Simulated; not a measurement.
**HfH₂: single-point calculation**

- system: HfH₂ (I4mm, 3 atoms in the cell)
- method: DFT PBEsol, scalar-relativistic, plane waves, PAW, no spin polarisation

The structure derives from an entry of the Crystallography Open Database. It belongs to a series of runs on one base structure; here: atom 1 (Hf) moved by (+0.000, -0.225) A along y and z. Figures and captions count atoms from 1; the log counts them from 0 in places.

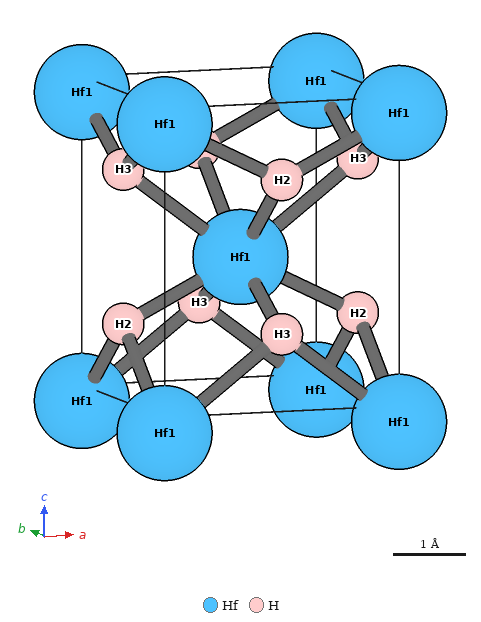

*The input geometry (ball-and-stick view of the cell 2 times as large as that of the calculation, set on its symmetry axes, seen slightly off an axis; atoms are numbered from 1 in the order of the input). An atom can appear more than once, as a periodic image.*

### Input
```yaml
crystal:
  lattice:
    - [-1.739, 1.739, 2.1805]
    - [1.739, -1.739, 2.1805]
    - [1.739, 1.739, -2.1805]
  atoms:
    - { symbol: Hf, position: [-0.0515936712, -0.0515936712, 0.0] }
    - { symbol: H, position: [0.75, 0.25, 0.5] }
    - { symbol: H, position: [0.25, 0.75, 0.5] }
basis:
  ecutwfc: 420
kpoints:
  mp_grid: { grid: [20, 20, 20] }
hamiltonian:
  xc: pbesol
scf:
  occupations: { method: gaussian, width: 0.15 }
output:
  forces: true
  stress: true
  eigenvalues: true
```

Machine: 1 thread of Arm Neoverse V1, 24 GiB of memory available, shared host.

Command:
```bash
dft run input.yaml --threads 1 --pin off --max-ram 2560MiB --backend cpu --events-out ev --progress --plain --runs-dir out
```

### Output
```
Engine: dft, aarch64-unknown-linux-gnu
Pseudopotentials: kind: paw
Pseudopotential: Hf, paw, valence charge 26, recommended cutoff 420 eV (normal), Hf.paw
Pseudopotential: H, paw, valence charge 1, recommended cutoff 420 eV (normal), H.paw
Functional definition: PBEsol
  exchange = pbesol_x
  correlation = pbesol_c
Crystal: 3 atoms, lattice volume = 26.376 Å³
Basis set: ecut = 420 eV, 519 PW (Γ), exchange–correlation on 48×48×48 points (8 copies of the dense FFT grid, shifted against one another)
Bands: 18, of which v1, the nominal top of the filled ones, is band 14 counted from 1 (13 counted from 0)
Symmetry: 8 space group operations
Space group: I4mm (ITA 107), of the structure as read, at distance tolerance 3.0e-5 Å
k-points: 641 of 8000 (time reversal used)
Non-local potential: Hf, projectors of the file, l = 0: 3, l = 1: 2, l = 2: 2, l = 3: 3
Non-local potential: H, projectors of the file, l = 0: 2, l = 1: 1
PAW form: soft (Blöchl's): semilocal exchange-correlation on the pseudo side does not see the compensation charge
PAW frozen core: Hf, regenerated for the run's functional, and the local potential with it (the file was generated under x = pbe(κ = 0.804, μ = 0.2195149727645171), c = pbe(β = 0.06672455060314922))
PAW one-centre angular grid: Hf, 590 points (default); XC on 64 Gauss nodes
PAW one-centre angular grid: H, 110 points (default); XC on 64 Gauss nodes
Initial density: superposition of atomic densities (neutral atoms: chi_scale 0, normalization atom), corrected by the library's trained network
Initial wavefunctions: pseudopotential atomic-orbital guess
Functional: x = pbesol(κ = 0.804, μ = 0.12345679012345678), c = pbesol(β = 0.046)
SCF iter   1: F=—  HF=-15630.751216 eV  |F-HF|=—  |Δ(HF+E_count)|=         —  Δρ=7.36e-3  dr2=8.61e-3  ethr=1.77e-3  ⟨swp⟩=4.5  Hψ=46883  notcnv=0
preconditioner: auto → Kerker (q_TF=auto, 2.756 Å⁻¹)  [metal: Δε(μ)=0.005 eV  Ē_g=18.497 eV  σ=0.150 eV  W_gap=0.02  n_scr=12 (ndim 8)  ℏωp=36.9 eV  f_vac=0.000  D(μ)=0.73/eV (n_scr^D=0)]
SCF iter   2: F=—  HF=-15630.749453 eV  |F-HF|=—  |Δ(HF+E_count)|=   1.76e-3  Δρ=4.18e-3  dr2=3.03e-3  ethr=3.07e-5  ⟨swp⟩=1.0  Hψ=16689  notcnv=0
SCF iter   3: F=—  HF=-15630.748636 eV  |F-HF|=—  |Δ(HF+E_count)|=   8.17e-4  Δρ=5.74e-4  dr2=5.47e-5  ethr=1.08e-5  ⟨swp⟩=2.0  Hψ=13468  notcnv=0
SCF iter   4: F=—  HF=-15630.748555 eV  |F-HF|=—  |Δ(HF+E_count)|=   8.10e-5  Δρ=3.25e-4  dr2=1.36e-5  ethr=1.95e-7  ⟨swp⟩=2.0  Hψ=20544  notcnv=0
SCF iter   5: F=—  HF=-15630.748558 eV  |F-HF|=—  |Δ(HF+E_count)|=   3.50e-6  Δρ=6.10e-5  dr2=1.05e-6  ethr=4.85e-8  ⟨swp⟩=2.1  Hψ=19904  notcnv=0
SCF iter   6: F=—  HF=-15630.748558 eV  |F-HF|=—  |Δ(HF+E_count)|=   1.46e-7  Δρ=1.88e-5  dr2=1.17e-7  ethr=3.77e-9  ⟨swp⟩=2.1  Hψ=19853  notcnv=0
SCF iter   7: F=-15630.748558 eV  HF=-15630.748558 eV  |F-HF|=3.14e-9  |Δ(HF+E_count)|=   4.03e-8  Δρ=4.45e-6  dr2=5.21e-9  ethr=3.57e-10  ⟨swp⟩=4.7  Hψ=44835  notcnv=0
SCF 1 converged in 7 iterations: F = -15630.748558 eV  dr2 = 5.21e-9
  greatest PAW one-centre occupation: 0.998 electrons in one spin orbital (limit 2), on the Hf atom at site 0 (counted from 0), in its partial waves of l = 3
SCF converged after 7 iterations
Free energy (F): -15630.748558 eV
Harris-Foulkes:  -15630.748558 eV  (|F-HF|=3.14e-9)
Internal energy: -15630.740290 eV  (E = F + TS)
E sigma→0 (E₀):  -15630.744424 eV
Entropy (-TS):   -0.008268 eV (-2.756 meV/atom)
Fermi energy:    18.091434 eV
--- Per-component energies (eV) ---
  E_band       = -7.251341
  E_kinetic    = 452.760600
  E_local      = -5363.260695  (includes V_loc(G=0)·N_el)
  E_nonlocal   = -1236.184140
  E_hartree    = 2504.511904
  E_xc         = -316.262495
  E_vxc        = -290.391873  (∫ρ·V_xc dr)
  E_paw        = -6807.276825  (= ΣΔE_a)
  E_vpaw       = 1420.804956  (= ΣTr[D̂ρ^β])
  E_aug_tail   = -0.002421  (compensation charges beyond the density's cutoff)
  E_ewald      = -4866.277310
  E_core_change = 1.251092  (= ΣΔE_core)
  E_smearing   = -0.008268  (= −TS)
  E_closure    = 0.000000  (closes the sum)
  Σ components = -15630.748558   (vs F -15630.748558, Δ=0.00e0)
--- Forces (eV/Å), atoms counted from 1 ---
  atom   1  Hf    -0.00000000     0.00000000     1.95779033
  atom   2  H      0.00000000    -0.00000000    -0.97888489
  atom   3  H      0.00000000    -0.00000000    -0.97888489
  max |Σ_I F_I| component: 2.05e-5 eV/Å
--- Stress (GPa, compression-positive) ---
       -1.414786       0.000000      -0.000000
        0.000000      -1.414786      -0.000000
       -0.000000       0.000000      -5.326877
  P = ⅓ Tr σ = -2.7188 GPa (-27.188 kbar)
--- Band table (eV; the first three rows and the last of 641) ---
  k-point 0: bands = ["-44.2954", "-12.7857", "-12.7857", "-12.7421", "5.6420", "5.7416", "5.7469", "5.7469", "5.7787", "5.7787", "5.8045", "6.9027", "15.9011", "17.6972", "17.6972", "19.7957", "19.9699", "21.1707"]
  k-point 1: bands = ["-44.2944", "-12.8008", "-12.7885", "-12.7473", "5.6442", "5.7413", "5.7475", "5.7477", "5.7774", "5.7779", "5.8034", "6.9902", "15.6223", "17.7695", "17.8066", "19.8833", "20.0971", "21.1023"]
  k-point 2: bands = ["-44.2916", "-12.8442", "-12.7966", "-12.7622", "5.6505", "5.7410", "5.7491", "5.7494", "5.7739", "5.7756", "5.8002", "7.2487", "15.0168", "17.9853", "18.0235", "19.5418", "20.8794", "21.0306"]
  k-point 640: bands = ["-44.2415", "-13.2734", "-13.0463", "-13.0463", "5.7274", "5.7390", "5.7421", "5.7421", "5.7574", "5.7859", "5.7859", "10.3827", "12.9337", "15.3488", "22.6695", "22.8060", "22.8060", "23.7183"]
```

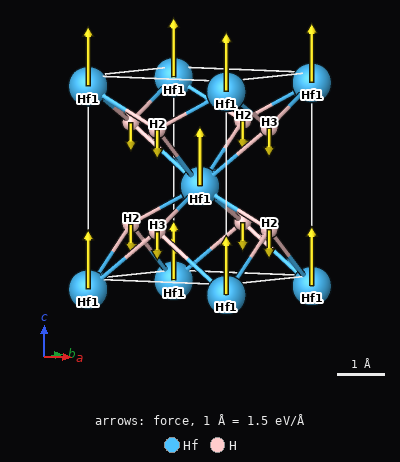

*Forces on the atoms as yellow arrows (ball-and-stick view of the cell 2 times as large as that of the calculation, set on its symmetry axes, seen at an oblique angle; atoms are numbered from 1 in the order of the input).*

The largest act on Hf1 (1.96 eV/Å); H2, H3 (0.98 eV/Å). The geometry is not a stationary point of this energy.

### Results in brief

| quantity | value |
| --- | --- |
| outcome | converged |
| space group (tolerance 0.01 Å) | I4mm (107) |
| electrons treated | 28 |
| free energy | −15630.7486 eV |
| Fermi energy | 18.091 eV |
| gap on the k-point mesh | none (metallic) |
| pressure | −2.72 GPa |
| largest force (length of the vector) | 1.958 eV/Å |
| wall time | 25 s |
| peak memory | 0.58 GiB |

### Notes

Spin–orbit coupling is left out, which matters for Hf.
